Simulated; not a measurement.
# LaSiRu: a Si atom hops into a vacancy

One Si atom is taken out of one cell of LaSiRu. How high is the barrier for its neighbour Si3, 4.23 Å away, to move into the hole? The program relaxes both ends, then the band.

All numbers below are computed with an electronic-structure code (DFT PBE, plane waves, PAW, scalar-relativistic, no spin polarisation).

## (1) Starting point

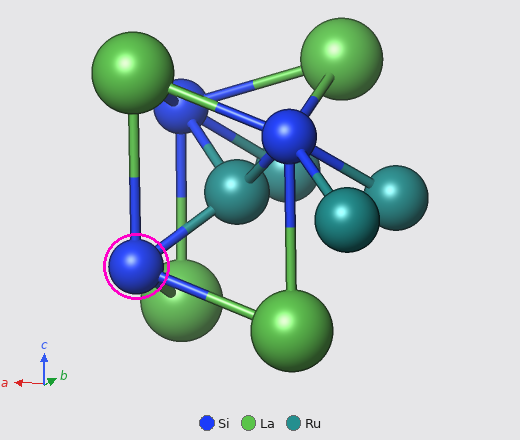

Start, viewed slightly off an axis; silicon blue, lanthanum green, ruthenium teal. Each atom of the cell is drawn once, at one copy chosen for all pictures, so bonds across the cell's faces may be missing. Ringed: Si3.

The empty site lies at (3.21, -1.06, 5.89) Å, and Si3 starts at (3.21, 3.17, 5.93) Å. All atoms were shaken by about 0.02 Å to break the symmetry.

Structure file:

```
Si La Ru
1.0
     4.27951    4.27951    0.00000
     4.27951   -4.27951    0.00000
     0.00000    0.00000    7.19315
Si La Ru
3 4 4
Direct
  0.25962 0.99561 0.17534
  0.75482 0.49709 0.18023
  0.74517 0.00543 0.82483
  0.25154 0.99778 0.67813
  0.75393 0.50156 0.68283
  0.24901 0.50026 0.31812
  0.75163 0.99273 0.32158
  0.00169 0.75263 0.99750
  0.50136 0.24707 0.99755
  0.00077 0.24810 0.99899
  0.49700 0.75099 0.99898
```

## (2) Nudged elastic band

crystal.atoms is the first end and neb.final_atoms the second, which differs in Si3 alone.

File input.yaml:

```yaml
crystal:
  lattice:
    - [4.27950725, 4.27950725, 0.0]
    - [4.27950725, -4.27950725, 0.0]
    - [0.0, 0.0, 7.19314944]
  atoms:
    - { symbol: Si, position: [0.25962125, -0.00439062, 0.17534394] }
    - { symbol: Si, position: [0.75481972, 0.49708723, 0.18022629] }
    - { symbol: Si, position: [0.74517322, 0.00543445, 0.82483148] }
    - { symbol: La, position: [0.25154323, -0.00221892, 0.67813188] }
    - { symbol: La, position: [0.75392514, 0.50156194, 0.68282863] }
    - { symbol: La, position: [0.24900547, 0.50026372, 0.31811619] }
    - { symbol: La, position: [0.75163239, -0.00727134, 0.32158174] }
    - { symbol: Ru, position: [0.00169326, 0.75263156, -0.00250127] }
    - { symbol: Ru, position: [0.50136079, 0.24706753, -0.00244787] }
    - { symbol: Ru, position: [0.00077072, 0.24809809, -0.00101201] }
    - { symbol: Ru, position: [0.49699616, 0.75098969, -0.00102419] }
kpoints:
  mp_grid: { grid: [2, 2, 2] }
magnetization:
  spin_polarized: false
scf:
  occupations: { method: fermi_dirac, width: 0.1 }
hamiltonian:
  pseudopotentials: { kind: paw }
  xc: pbe
basis:
  ecutwfc: 420
neb:
  images: 5
  relax_end_points: true
  climbing: true
  f_tol: 0.1
  max_iterations: 40
  order_check: false
  final_atoms:
    - { symbol: Si, position: [0.25962125, -0.00439062, 0.17534394] }
    - { symbol: Si, position: [0.75481972, 0.49708723, 0.18022629] }
    - { symbol: Si, position: [0.2501855, 0.49877844, 0.8187199] }
    - { symbol: La, position: [0.25154323, -0.00221892, 0.67813188] }
    - { symbol: La, position: [0.75392514, 0.50156194, 0.68282863] }
    - { symbol: La, position: [0.24900547, 0.50026372, 0.31811619] }
    - { symbol: La, position: [0.75163239, -0.00727134, 0.32158174] }
    - { symbol: Ru, position: [0.00169326, 0.75263156, -0.00250127] }
    - { symbol: Ru, position: [0.50136079, 0.24706753, -0.00244787] }
    - { symbol: Ru, position: [0.00077072, 0.24809809, -0.00101201] }
    - { symbol: Ru, position: [0.49699616, 0.75098969, -0.00102419] }
```

Launch:

```
> dft run input.yaml --threads 4 --pin off --max-ram 8192MiB --backend cpu --events-out ev --progress --plain --runs-dir out
```

What it wrote, cut to the lines that bear on the results:

```text
Warning: neb: disabling space-group detection — the band's intermediate images generally break the endpoint symmetry, so no spatial operation reduces the k-mesh or symmetrises the density, except that a semilocal band can use its path's symmetry ahead of convergence; time reversal is [...]
Warning: RAYON_NUM_THREADS=4 ignored (pool sized by the plan → 4); use --threads N
[...]
Pseudopotentials: kind: paw
Pseudopotential: Si, paw, valence charge 4, recommended cutoff 420 eV (normal), Si.paw
Pseudopotential: La, paw, valence charge 11, recommended cutoff 420 eV (normal), La.paw
Pseudopotential: Ru, paw, valence charge 16, recommended cutoff 420 eV (normal), Ru.paw
Functional definition: PBE
[...]
parallel-image band execution: 4 concurrent image workers
NEB image 0
Crystal: 11 atoms, lattice volume = 263.473 Å³
Basis set: ecut = 420 eV, 5109 PW (Γ), exchange–correlation on 90×90×100 points (8 copies of the dense FFT grid, shifted against one another)
Bands: 72, of which v1, the nominal top of the filled ones, is band 60 counted from 1 (59 counted from 0)
Symmetry: 1 space group operations
k-points: 8
[...]
SCF iter   1: F=—  HF=-50428.240686 eV  |F-HF|=—  |Δ(HF+E_count)|=         —  Δρ=6.00e-3  dr2=1.73e-1  ethr=1.77e-3  ⟨swp⟩=6.2  Hψ=2229  notcnv=0
[...]
NSCF: frozen V_eff on 8 k-points
NEB image 6
[...]
NSCF: frozen V_eff on 8 k-points
NEB end point (image 0): max|allowed force component| = 1.047e0 eV/Å (the criterion of neb.relax_end_points is 2.000e-2)
NEB end point (image 6): max|allowed force component| = 1.066e0 eV/Å (the criterion of neb.relax_end_points is 2.000e-2)
NEB image 0, for its relaxation
[...]
NEB image 0, for its relaxation
[...]
NEB image 0, for its relaxation
[...]
SCF iter   3: F=—  HF=-50428.727027 eV  |F-HF|=—  |Δ(HF+E_count)|=   6.97e-3  Δρ=3.82e-4  dr2=5.72e-4  ethr=4.15e-5  ⟨swp⟩=3.2  Hψ=849  notcnv=0
```

## (3) The output, continued

Output, continued, cut to the lines that bear on the results:

```text
SCF iter   4: F=—  HF=-50428.726954 eV  |F-HF|=—  |Δ(HF+E_count)|=   7.27e-5  Δρ=1.19e-4  dr2=1.02e-4  ethr=4.77e-7  ⟨swp⟩=2.2  Hψ=970  notcnv=0
[...]
NEB image 0, for its relaxation
[...]
NEB image 0
[...]
NSCF: frozen V_eff on 8 k-points
NEB end point (image 0): relaxed in 30 SCF iterations, 0.512144 eV lower, largest move of an atom 0.202 Å; not tested for a saddle point
NEB image 6, for its relaxation
[...]
NEB image 6, for its relaxation
[...]
NEB image 6, for its relaxation
[...]
NEB image 6, for its relaxation
[...]
NEB image 6, for its relaxation
[...]
NEB image 6
[...]
NSCF: frozen V_eff on 8 k-points
NEB end point (image 6): relaxed in 35 SCF iterations, 0.535262 eV lower, largest move of an atom 0.200 Å; not tested for a saddle point
NEB image 1
SCF iter   1: F=—  HF=-50424.654999 eV  |F-HF|=—  |Δ(HF+E_count)|=         —  Δρ=6.24e-3  dr2=2.11e-1  ethr=1.77e-3  ⟨swp⟩=7.4  Hψ=2303  notcnv=0
[...]
```

## (4) The output, continued

Output, continued, cut to the lines that bear on the results:

```text
SCF iter   2: F=—  HF=-50424.636898 eV  |F-HF|=—  |Δ(HF+E_count)|=   1.81e-2  Δρ=3.56e-3  dr2=8.14e-2  ethr=1.76e-4  ⟨swp⟩=3.1  Hψ=1273  notcnv=0
[...]
NEB image 2
[...]
NEB image 3
[...]
NEB image 4
[...]
NEB image 5
[...]
SCF iter   9: F=-50424.633127 eV  HF=-50424.633127 eV  |F-HF|=1.86e-8  |Δ(HF+E_count)|=   3.20e-8  Δρ=3.01e-6  dr2=4.05e-8  ethr=8.33e-11  ⟨swp⟩=4.9  Hψ=2110  notcnv=0
[...]
NEB iter   1: max|band force component| = 2.457e2 eV/Å  barrier→ = 64.3018 eV  barrier← = 64.3019 eV  Δτ_max = 0.2000 Å  (84 SCF iters)
[...]
NEB iter   4: max|band force component| = 2.012e1 eV/Å  barrier→ = 7.9836 eV  barrier← = 7.9837 eV  Δτ_max = 0.2000 Å  (48 SCF iters)
[...]
NEB iter   7: max|band force component| = 1.223e0 eV/Å  barrier→ = 4.0797 eV  barrier← = 4.0798 eV  Δτ_max = 0.2000 Å  (48 SCF iters)
[...]
    - [0.0, 0.0, 7.19314944]
  atoms:
    - { symbol: Si, position: [0.23620648644461556, 0.02083257866017202, 0.17363809402067995] }
    - { symbol: Si, position: [0.7307306025610196, 0.51511170529283, 0.17499140111721612] }
    - { symbol: Si, position: [0.5421527134457609, 0.20456231623826449, 0.7118926708496244] }
    - { symbol: La, position: [0.2639900993978273, -0.15642335099270815, 0.7205326413830202] }
    - { symbol: La, position: [0.8945621629121008, 0.49331943167241765, 0.7212831251273417] }
    - { symbol: La, position: [0.23639362146346865, 0.5136609226182539, 0.29882503318270115] }
    - { symbol: La, position: [0.7249341557938136, 0.027063275444381252, 0.3166496431576153] }
    - { symbol: Ru, position: [-0.02628962387543221, 0.7785075198077996, 0.015380280061188382] }
    - { symbol: Ru, position: [0.45650044531775447, 0.2947781057299669, 0.011053515053001608] }
    - { symbol: Ru, position: [-0.03706820637973515, 0.2558415126141066, 0.013070618110985024] }
    - { symbol: Ru, position: [0.49693503291880703, 0.7886713079145159, 0.013701997936626834] }
```

Wall time 5.4 min (4 threads of Arm Neoverse V2, shared host); peak memory 1.5 GiB.

## (5) Images and barrier

The 5 inner images lie between the fixed ends 0 and 6. Energy is taken from image 0, and the path length is the program's own coordinate along the band.

```tsv
image	path (Å)	energy (eV)	Si3 x y z (Å)	band force (eV/Å)
0	0.000	0.0000	3.21 3.22 6.06	-
1	0.874	0.5425	3.21 2.88 5.87	0.028
2	1.747	2.4964	3.21 2.21 5.48	0.044
3*	2.621	3.6868	3.20 1.44 5.12	0.059
4	3.727	2.5598	3.19 0.38 5.01	0.032
5	4.834	1.4033	3.20 -0.39 5.55	0.014
6	5.941	-0.0001	3.21 -1.06 6.05	-
```

The star marks the climbing image.

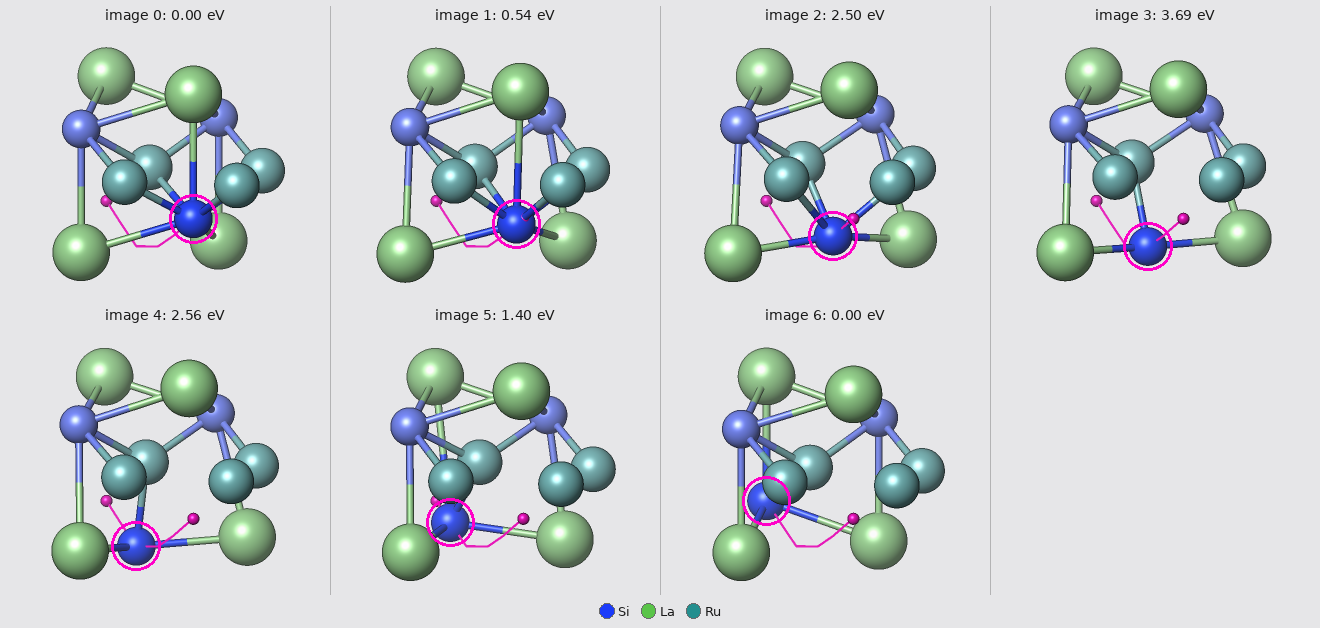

Snapshots along the band, viewed slightly off an axis. Ringed: Si3. The magenta line is the track of the ringed atom over the whole band, with dots at its ends. Each atom of the cell is drawn once, at one copy chosen for all pictures, so bonds across the cell's faces may be missing; the others are paled. Sticks join atoms closer than a bonding distance in each image.

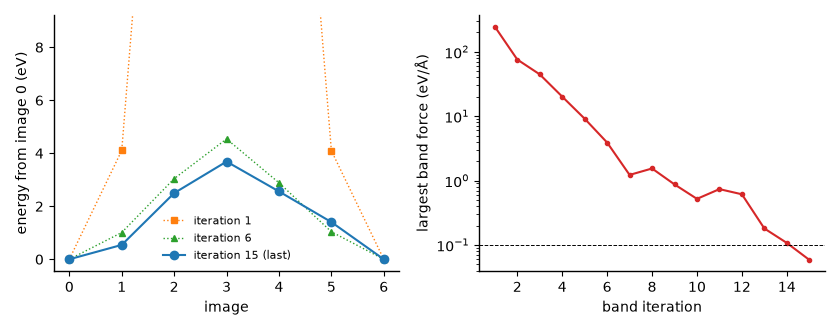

Left: energy of each image for early iterations and the last one (lines only join the points; early values far above the last band run off the scale). Right: the largest band force by iteration, with the threshold dashed.

The top of the band by iteration:

```tsv
iteration	highest image above image 0 (eV)	largest band force (eV/Å)
1	64.3018	245.718
3	14.1943	44.578
5	5.6487	9.126
7	4.0797	1.223
9	3.7739	0.871
11	3.7796	0.736
13	3.7001	0.180
15	3.6868	0.059
```

Positions of all images (Å):

```xyz
11
Lattice="4.280 4.280 0.000 4.280 -4.280 0.000 0.000 0.000 7.193" Properties=species:S:1:pos:R:3 pbc="T T T" image=0 dE=0.0000
Si    1.072    1.080    1.159
Si    5.352    1.080    1.159
Si    3.212    3.220    6.056
La    1.072    1.082    5.080
La    5.354    1.083    5.080
La    3.212   -1.059    2.171
La    3.212    3.220    2.167
Ru    3.212   -3.197   -0.010
Ru    3.212    1.076   -0.011
Ru    1.075   -1.060   -0.010
Ru    5.348   -1.060   -0.011
11
Lattice="4.280 4.280 0.000 4.280 -4.280 0.000 0.000 0.000 7.193" Properties=species:S:1:pos:R:3 pbc="T T T" image=1 dE=0.5425
Si    1.086    1.003    1.200
Si    5.341    1.004    1.199
Si    3.213    2.880    5.874
La    0.680    1.413    5.096
La    5.722    1.375    5.095
La    3.211   -1.079    2.156
La    3.216    3.077    2.224
Ru    3.216   -3.401   -0.016
Ru    3.212    0.840   -0.015
Ru    1.006   -1.174    0.003
Ru    5.426   -1.174    0.008
11
Lattice="4.280 4.280 0.000 4.280 -4.280 0.000 0.000 0.000 7.193" Properties=species:S:1:pos:R:3 pbc="T T T" image=2 dE=2.4964
Si    1.102    0.962    1.236
Si    5.328    0.962    1.239
Si    3.206    2.209    5.485
La    0.495    1.623    5.138
La    5.900    1.547    5.142
La    3.210   -1.151    2.147
La    3.219    3.029    2.253
Ru    3.220   -3.404    0.050
Ru    3.213    0.722    0.045
Ru    0.909   -1.222    0.039
Ru    5.526   -1.220    0.043
11
Lattice="4.280 4.280 0.000 4.280 -4.280 0.000 0.000 0.000 7.193" Properties=species:S:1:pos:R:3 pbc="T T T" image=3 dE=3.6868
Si    1.100    0.922    1.249
Si    5.332    0.923    1.259
Si    3.196    1.445    5.121
La    0.460    1.799    5.183
La    5.939    1.717    5.188
La    3.210   -1.187    2.149
La    3.218    2.987    2.278
Ru    3.219   -3.444    0.111
Ru    3.215    0.692    0.080
Ru    0.936   -1.254    0.094
Ru    5.502   -1.248    0.099
11
Lattice="4.280 4.280 0.000 4.280 -4.280 0.000 0.000 0.000 7.193" Properties=species:S:1:pos:R:3 pbc="T T T" image=4 dE=2.5598
Si    1.085    0.950    1.257
Si    5.346    0.955    1.262
Si    3.189    0.375    5.006
La    0.614    1.760    5.223
La    5.789    1.719    5.221
La    3.213   -1.147    2.145
La    3.217    3.021    2.302
Ru    3.217   -3.467    0.069
Ru    3.215    0.899    0.105
Ru    0.999   -1.209    0.099
Ru    5.442   -1.208    0.111
11
Lattice="4.280 4.280 0.000 4.280 -4.280 0.000 0.000 0.000 7.193" Properties=species:S:1:pos:R:3 pbc="T T T" image=5 dE=1.4033
Si    1.057    1.029    1.219
Si    5.370    1.032    1.219
Si    3.200   -0.390    5.548
La    0.811    1.467    5.141
La    5.602    1.451    5.141
La    3.213   -1.110    2.147
La    3.214    3.127    2.240
Ru    3.214   -3.485   -0.007
Ru    3.213    1.069    0.125
Ru    1.146   -1.124    0.009
Ru    5.283   -1.125    0.013
11
Lattice="4.280 4.280 0.000 4.280 -4.280 0.000 0.000 0.000 7.193" Properties=species:S:1:pos:R:3 pbc="T T T" image=6 dE=-0.0001
Si    1.072    1.085    1.156
Si    5.351    1.085    1.156
Si    3.211   -1.055    6.051
La    1.074    1.087    5.078
La    5.351    1.086    5.078
La    3.211   -1.055    2.162
La    3.212    3.225    2.166
Ru    3.211   -3.199   -0.015
Ru    3.211    1.088   -0.015
Ru    1.067   -1.055   -0.015
Ru    5.355   -1.055   -0.015
```

## (6) Results

| quantity | value |
| --- | --- |
| relaxation of the ends | 0.512 eV lower, moves up to 0.20 Å; 0.535 eV lower, moves up to 0.20 Å |
| barrier forwards | 3.69 eV |
| barrier backwards | 3.69 eV |
| second end relative to first | 0.000 eV |
| highest image | 3 of 0 to 6, climbing |
| band iterations | 15 |

In words: The barrier from the first end is 3.69 eV, 143 times kT at 300 K; with a typical attempt rate of 10^13 per second that is roughly 10^-49 events a second. Both ends agree in energy to 1 meV. The input switches the test of curvatures off, so the top was not shown to be a first-order saddle. The cell of 11 atoms is small, so the barrier is not converged with size. The k-mesh is coarse for this cell.
